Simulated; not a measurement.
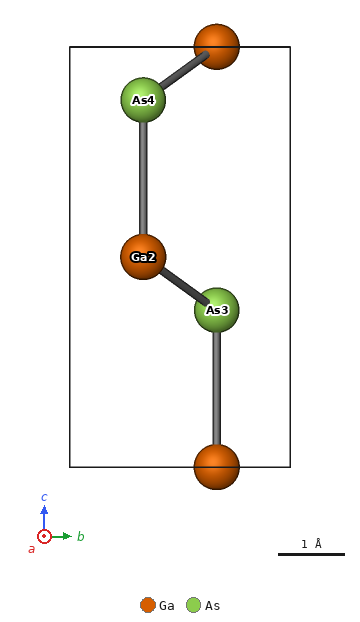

The structure as given in the input (ball-and-stick view of the cell of the calculation, along the a axis; atoms are numbered from 1 in the order of the input). Near neighbours in the crystal (not all of them lie inside the picture): Ga has 4 As at 2.40 to 2.41 Å; As has 4 Ga at 2.40 to 2.41 Å.

## GaAs: geometry relaxation (part 1 of 2)

GaAs (P6₃mc, 4 atoms in the cell), computed with DFT PBEsol, scalar-relativistic, plane waves, PAW, no spin polarisation.

The structure derives from a Materials Project entry. It belongs to a series of runs on one base structure; here: relaxed at 11 GPa. Figures and captions count atoms from 1; the log counts them from 0 in places.

**Log**
```
Engine: dft, x86_64-unknown-linux-gnu
Pseudopotentials: kind: paw
Pseudopotential: Ga, paw, valence charge 13, recommended cutoff 420 eV (normal), Ga.paw
Pseudopotential: As, paw, valence charge 15, recommended cutoff 420 eV (normal), As.paw
Functional definition: PBEsol
  exchange = pbesol_x
  correlation = pbesol_c
Crystal: 4 atoms, lattice volume = 85.064 Å³
Basis set: ecut = 420 eV, 1689 PW (Γ), exchange–correlation on 54×54×90 points (8 copies of the dense FFT grid, shifted against one another)
Bands: 34, of which v1, the nominal top of the filled ones, is band 28 counted from 1 (27 counted from 0)
Symmetry: 12 space group operations
Space group: P63mc (ITA 186), of the structure as read, at distance tolerance 4.4e-5 Å
k-points: 76 of 864 (time reversal used)
Non-local potential: Ga, projectors of the file, l = 0: 2, l = 1: 2, l = 2: 3, l = 3: 1
Non-local potential: As, projectors of the file, l = 0: 2, l = 1: 2, l = 2: 3, l = 3: 1
PAW form: soft (Blöchl's): semilocal exchange-correlation on the pseudo side does not see the compensation charge
PAW frozen core: Ga, regenerated for the run's functional, and the local potential with it (the file was generated under x = pbe(κ = 0.804, μ = 0.2195149727645171), c = pbe(β = 0.06672455060314922))
PAW frozen core: As, regenerated for the run's functional, and the local potential with it (the file was generated under x = pbe(κ = 0.804, μ = 0.2195149727645171), c = pbe(β = 0.06672455060314922))
PAW one-centre angular grid: Ga, 590 points (default); XC on 64 Gauss nodes
PAW one-centre angular grid: As, 590 points (default); XC on 64 Gauss nodes
Initial density: superposition of atomic densities (neutral atoms: chi_scale 0, normalization atom), corrected by the library's trained network
Initial wavefunctions: pseudopotential atomic-orbital guess
Functional: x = pbesol(κ = 0.804, μ = 0.12345679012345678), c = pbesol(β = 0.046)
SCF iter   1: F=—  HF=-17113.602150 eV  |F-HF|=—  |Δ(HF+E_count)|=         —  Δρ=3.04e-3  dr2=1.19e-2  ethr=1.77e-3  ⟨swp⟩=4.9  Hψ=8661  notcnv=0  defer=277
preconditioner: auto → Resta (q_TF=auto, 2.545 Å⁻¹)  ε∞=3.7  [insulator: Δε(μ)=0.776 eV  Ē_g=14.836 eV  n_scr=22 (ndim 8)  ℏωp=24.2 eV  f_vac=0.069  ε∞_Penn≈3.7]
SCF iter   2: F=—  HF=-17113.595752 eV  |F-HF|=—  |Δ(HF+E_count)|=   6.40e-3  Δρ=1.56e-3  dr2=2.81e-3  ethr=2.13e-5  ⟨swp⟩=3.0  Hψ=5474  notcnv=0  defer=302
SCF iter   3: F=—  HF=-17113.595322 eV  |F-HF|=—  |Δ(HF+E_count)|=   4.31e-4  Δρ=5.20e-4  dr2=3.37e-4  ethr=5.02e-6  ⟨swp⟩=2.0  Hψ=3997  notcnv=0  defer=302
SCF iter   4: F=—  HF=-17113.595312 eV  |F-HF|=—  |Δ(HF+E_count)|=   9.60e-6  Δρ=2.35e-4  dr2=6.77e-5  ethr=6.02e-7  ⟨swp⟩=2.0  Hψ=3991  notcnv=0  defer=302
SCF iter   5: F=—  HF=-17113.595299 eV  |F-HF|=—  |Δ(HF+E_count)|=   1.34e-5  Δρ=1.17e-4  dr2=1.12e-5  ethr=1.21e-7  ⟨swp⟩=2.0  Hψ=3843  notcnv=0  defer=109
SCF iter   6: F=—  HF=-17113.595308 eV  |F-HF|=—  |Δ(HF+E_count)|=   8.74e-6  Δρ=1.77e-5  dr2=2.90e-7  ethr=2.00e-8  ⟨swp⟩=2.0  Hψ=3841  notcnv=0  defer=109
SCF iter   7: F=-17113.595308 eV  HF=-17113.595308 eV  |F-HF|=1.51e-8  |Δ(HF+E_count)|=   4.92e-7  Δρ=5.05e-6  dr2=2.32e-8  ethr=1.79e-10  ⟨swp⟩=9.8  Hψ=12698  notcnv=0
SCF 1 converged in 7 iterations: F = -17113.595308 eV  dr2 = 2.32e-8
  greatest PAW one-centre occupation: 0.999 electrons in one spin orbital (limit 2), on the As atom at site 2 (counted from 0), in its partial waves of l = 2
relax step   1: F+E_penalty+E_count = -17113.59530817 eV  Δ(F+E_penalty+E_count) = +0.000e0 eV  max|allowed force component| = 6.130e-4 eV/Å  Δτ_max = 0.0000 Å  P = +5.004 GPa  Ω = 85.064 Å³  (7 SCF iters, dr2 threshold 1.00e-7 eV, accepted)
Crystal: 4 atoms, lattice volume = 80.065 Å³
Basis set: ecut = 420 eV, 1581 PW (Γ), exchange–correlation on 54×54×90 points (8 copies of the dense FFT grid, shifted against one another)
Initial density: handed on by an earlier stage of this run
Initial wavefunctions: those handed on with the density
iter 1 solved again at ethr=1.11e-5 eV; its pass at ethr=3.10e-3 eV (dr2=6.23e-3 eV) is discarded
SCF iter   1: F=—  HF=-17113.347834 eV  |F-HF|=—  |Δ(HF+E_count)|=         —  Δρ=2.62e-3  dr2=6.33e-3  ethr=1.11e-5  ⟨swp⟩=1.6  Hψ=11375  notcnv=0  defer=301
preconditioner: auto → Resta (q_TF=auto, 2.570 Å⁻¹)  ε∞=3.7  [insulator: Δε(μ)=0.968 eV  Ē_g=15.146 eV  n_scr=22 (ndim 8)  ℏωp=24.9 eV  f_vac=0.042  ε∞_Penn≈3.7]
SCF iter   2: F=—  HF=-17113.347227 eV  |F-HF|=—  |Δ(HF+E_count)|=   6.07e-4  Δρ=1.60e-3  dr2=2.48e-3  ethr=1.11e-5  ⟨swp⟩=2.0  Hψ=2622  notcnv=0  defer=301
SCF iter   3: F=—  HF=-17113.347103 eV  |F-HF|=—  |Δ(HF+E_count)|=   1.24e-4  Δρ=2.75e-4  dr2=1.01e-4  ethr=4.42e-6  ⟨swp⟩=2.5  Hψ=3906  notcnv=0  defer=302
SCF iter   4: F=—  HF=-17113.347070 eV  |F-HF|=—  |Δ(HF+E_count)|=   3.21e-5  Δρ=1.62e-4  dr2=2.14e-5  ethr=1.80e-7  ⟨swp⟩=2.0  Hψ=4604  notcnv=0  defer=111
SCF iter   5: F=—  HF=-17113.347094 eV  |F-HF|=—  |Δ(HF+E_count)|=   2.32e-5  Δρ=3.60e-5  dr2=9.06e-7  ethr=3.82e-8  ⟨swp⟩=2.0  Hψ=3084  notcnv=0  defer=290
SCF iter   6: F=—  HF=-17113.347095 eV  |F-HF|=—  |Δ(HF+E_count)|=   9.48e-7  Δρ=1.70e-5  dr2=1.90e-7  ethr=7.14e-10  ⟨swp⟩=9.5  Hψ=12631  notcnv=0
SCF iter   7: F=-17113.347095 eV  HF=-17113.347095 eV  |F-HF|=4.15e-8  |Δ(HF+E_count)|=   9.49e-8  Δρ=5.83e-6  dr2=2.48e-8  ethr=3.39e-10  ⟨swp⟩=5.0  Hψ=9925  notcnv=0
SCF 2 converged in 7 iterations: F = -17113.347095 eV  dr2 = 2.48e-8
relax step   2: F+E_penalty+E_count = -17113.34709457 eV  Δ(F+E_penalty+E_count) = +2.482e-1 eV  max|allowed force component| = 4.721e-3 eV/Å  Δτ_max = 0.0015 Å  P = +11.302 GPa  Ω = 80.065 Å³  energy of the carried Pulay correction = +1.098e-3 eV  (7 SCF iters, dr2 threshold 4.00e-7 eV, accepted)
Crystal: 4 atoms, lattice volume = 80.290 Å³
iter 1 solved again at ethr=2.96e-8 eV; its pass at ethr=3.10e-3 eV (dr2=1.66e-5 eV) is discarded
SCF iter   1: F=—  HF=-17113.362683 eV  |F-HF|=—  |Δ(HF+E_count)|=         —  Δρ=1.41e-4  dr2=1.67e-5  ethr=2.96e-8  ⟨swp⟩=2.1  Hψ=10418  notcnv=0  defer=135
preconditioner: auto → Resta (q_TF=auto, 2.569 Å⁻¹)  ε∞=3.7  [insulator: Δε(μ)=0.957 eV  Ē_g=15.124 eV  n_scr=22 (ndim 8)  ℏωp=24.9 eV  f_vac=0.049  ε∞_Penn≈3.7]
SCF iter   2: F=—  HF=-17113.362680 eV  |F-HF|=—  |Δ(HF+E_count)|=   3.13e-6  Δρ=8.42e-5  dr2=6.37e-6  ethr=2.96e-8  ⟨swp⟩=1.0  Hψ=2476  notcnv=0  defer=139
SCF iter   3: F=—  HF=-17113.362680 eV  |F-HF|=—  |Δ(HF+E_count)|=   3.89e-7  Δρ=1.43e-5  dr2=2.78e-7  ethr=5.00e-10  ⟨swp⟩=6.8  Hψ=13653  notcnv=0
SCF iter   4: F=-17113.362680 eV  HF=-17113.362680 eV  |F-HF|=4.47e-8  |Δ(HF+E_count)|=   1.19e-7  Δρ=8.55e-6  dr2=6.21e-8  ethr=4.97e-10  ⟨swp⟩=5.1  Hψ=10193  notcnv=0
SCF 3 converged in 4 iterations: F = -17113.362680 eV  dr2 = 6.21e-8
  greatest PAW one-centre occupation: 0.999 electrons in one spin orbital (limit 2), on the As atom at site 3 (counted from 0), in its partial waves of l = 2
relax step   3: F+E_penalty+E_count = -17113.36267969 eV  Δ(F+E_penalty+E_count) = -1.559e-2 eV  max|allowed force component| = 8.682e-4 eV/Å  Δτ_max = 0.0005 Å  P = +10.972 GPa  Ω = 80.290 Å³  energy of the carried Pulay correction = +1.047e-3 eV  (4 SCF iters, dr2 threshold 2.80e-7 eV, accepted)
Crystal: 4 atoms, lattice volume = 80.271 Å³
iter 1 solved again at ethr=4.21e-10 eV; its pass at ethr=3.10e-3 eV (dr2=2.36e-7 eV) is discarded
SCF iter   1: F=—  HF=-17113.361414 eV  |F-HF|=—  |Δ(HF+E_count)|=         —  Δρ=2.01e-5  dr2=2.37e-7  ethr=4.21e-10  ⟨swp⟩=2.3  Hψ=10567  notcnv=0  defer=23
preconditioner: auto → Resta (q_TF=auto, 2.569 Å⁻¹)  ε∞=3.7  [insulator: Δε(μ)=0.956 eV  Ē_g=15.125 eV  n_scr=22 (ndim 8)  ℏωp=24.9 eV  f_vac=0.048  ε∞_Penn≈3.7]
SCF iter   2: F=—  HF=-17113.361413 eV  |F-HF|=—  |Δ(HF+E_count)|=   1.38e-6  Δρ=1.08e-5  dr2=6.70e-8  ethr=4.21e-10  ⟨swp⟩=2.3  Hψ=2940  notcnv=0  defer=23
SCF iter   3: F=—  HF=-17113.361413 eV  |F-HF|=—  |Δ(HF+E_count)|=   3.32e-9  Δρ=2.53e-6  dr2=3.93e-9  ethr=1.01e-11  ⟨swp⟩=5.2  Hψ=13460  notcnv=0
SCF iter   4: F=-17113.361413 eV  HF=-17113.361413 eV  |F-HF|=2.69e-10  |Δ(HF+E_count)|=   4.59e-9  Δρ=7.31e-7  dr2=3.38e-10  ethr=7.03e-12  ⟨swp⟩=4.1  Hψ=9331  notcnv=0
SCF 4 converged in 4 iterations: F = -17113.361413 eV  dr2 = 3.38e-10
relax step   4: F+E_penalty+E_count = -17113.36141292 eV  Δ(F+E_penalty+E_count) = +1.267e-3 eV  max|allowed force component| = 2.975e-4 eV/Å  Δτ_max = 0.0001 Å  P = +11.000 GPa  Ω = 80.271 Å³  energy of the carried Pulay correction = +1.052e-3 eV  (4 SCF iters, dr2 threshold 5.66e-9 eV, accepted)
Initial wavefunctions: pseudopotential atomic-orbital guess (no wavefunctions were taken with the density)
iter 1 solved again at ethr=8.39e-8 eV; its pass at ethr=3.10e-3 eV (dr2=4.70e-5 eV) is discarded
SCF iter   1: F=—  HF=-17113.360400 eV  |F-HF|=—  |Δ(HF+E_count)|=         —  Δρ=5.66e-5  dr2=7.86e-7  ethr=8.39e-8  ⟨swp⟩=2.7  Hψ=14585  notcnv=0  defer=302
preconditioner: auto → Resta (q_TF=auto, 2.569 Å⁻¹)  ε∞=3.7  [insulator: Δε(μ)=0.956 eV  Ē_g=15.127 eV  n_scr=22 (ndim 8)  ℏωp=24.9 eV  f_vac=0.050  ε∞_Penn≈3.7]
SCF iter   2: F=—  HF=-17113.360398 eV  |F-HF|=—  |Δ(HF+E_count)|=   1.80e-6  Δρ=5.37e-5  dr2=1.02e-6  ethr=1.40e-9  ⟨swp⟩=2.0  Hψ=4604  notcnv=0  defer=118
SCF iter   3: F=—  HF=-17113.360398 eV  |F-HF|=—  |Δ(HF+E_count)|=   3.60e-8  Δρ=1.17e-5  dr2=4.33e-8  ethr=1.40e-9  ⟨swp⟩=2.0  Hψ=3556  notcnv=0  defer=119
SCF iter   4: F=—  HF=-17113.360398 eV  |F-HF|=—  |Δ(HF+E_count)|=   8.57e-8  Δρ=2.54e-6  dr2=3.76e-9  ethr=7.74e-11  ⟨swp⟩=2.0  Hψ=3844  notcnv=0  defer=119
SCF iter   5: F=—  HF=-17113.360398 eV  |F-HF|=—  |Δ(HF+E_count)|=  3.75e-10  Δρ=1.16e-6  dr2=4.11e-10  ethr=6.71e-12  ⟨swp⟩=2.0  Hψ=4604  notcnv=0  defer=119
SCF iter   6: F=—  HF=-17113.360398 eV  |F-HF|=—  |Δ(HF+E_count)|=   1.63e-9  Δρ=2.04e-7  dr2=1.03e-11  ethr=1.00e-12  ⟨swp⟩=2.1  Hψ=4370  notcnv=0  defer=119
SCF iter   7: F=-17113.360398 eV  HF=-17113.360398 eV  |F-HF|=7.28e-12  |Δ(HF+E_count)|=    0.00e0  Δρ=2.40e-8  dr2=4.11e-13  ethr=1.00e-12  ⟨swp⟩=10.4  Hψ=14356  notcnv=0
SCF 5 converged in 7 iterations: F = -17113.360398 eV  dr2 = 4.11e-13
relax step   5: F+E_penalty+E_count = -17113.36039841 eV  Δ(F+E_penalty+E_count) = +1.015e-3 eV  max|allowed force component| = 2.864e-4 eV/Å  Δτ_max = 0.0000 Å  P = +10.997 GPa  Ω = 80.271 Å³  stress off target by 3.37e-3 GPa  SCF on the basis re-selected at this cell (its energy is not comparable with the rows above)  (7 SCF iters)
```

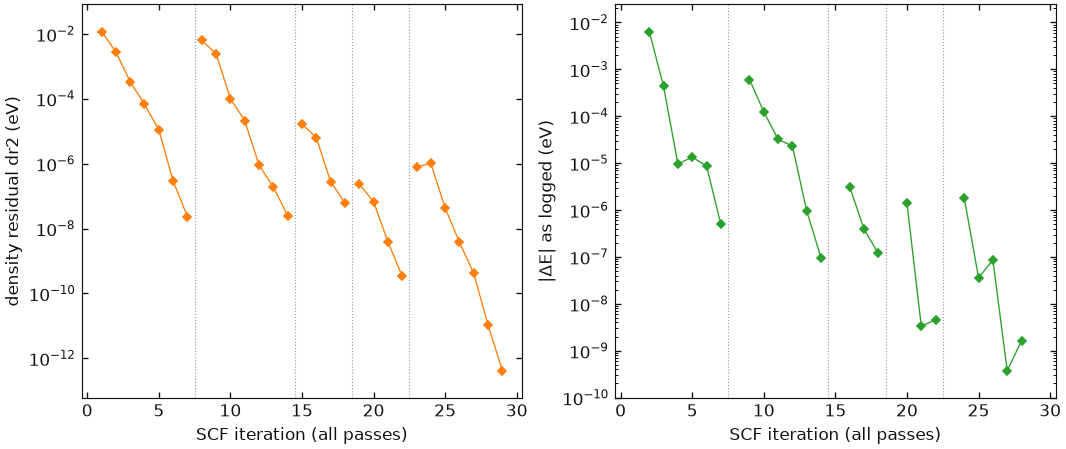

Convergence of the self-consistent field: density residual dr2 and size of the energy change against the SCF iteration. The dotted lines part the SCF passes of the relaxation: geometry steps, rejected trials and re-solves on a re-selected basis. The 5 passes take 4 to 7 iterations each, 29 in all.

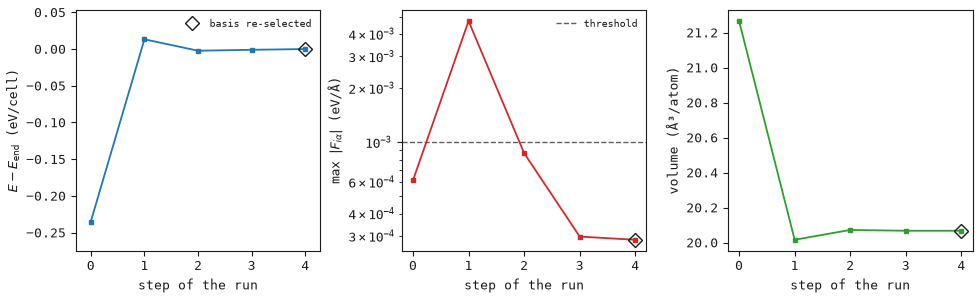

Progress of the relaxation, step by step (the first geometry is step 0 here and step 1 in the log).

Time and hardware: the PBEsol cell relaxation behind this (4 atoms in its input) took 80 s (wall time) on one thread of AMD EPYC 7R43 (Zen 3), with a peak memory of 0.52 GiB. Launch command: `dft run input.yaml --threads 1 --pin off --max-ram 3072MiB --backend cpu --events-out ev --progress --plain --runs-dir out`. The host was shared, so the time is rough. The program was a development build.
